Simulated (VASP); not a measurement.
# Where the states of SrCl₂ lie

SrCl₂ (space group Fm3̄m, No. 225), a = 6.994 Å. Computed with r²SCAN in VASP (10 × 10 × 10 k-points). Projections count the spheres around the atoms, so they don't add up to the total; percentages are shares of the projected part. Zero is the top of the valence band.

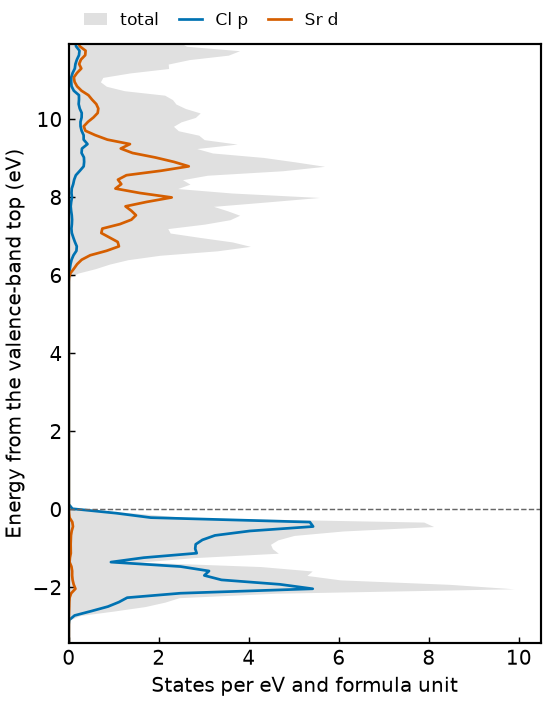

## Questions

1. Read off the gap.
2. Where in the plot is the highest peak of filled states, and what makes it?
3. What are the highest filled states made of?

## Answers

1. About 5.9 eV.
2. Near −2.0 eV; almost purely Cl p (95 %).
3. Almost purely Cl p (98 %), counted over the uppermost 1 eV.

r²SCAN as a rule gives too small a gap.

The run (VASP, SCF and DOS, r2SCAN, SrCl2, 3 atoms, k-mesh 10×10×10, cutoff 400 eV) took 2.7 min on 2 MPI ranks of AMD EPYC 7R43 (Zen 3), shared host.
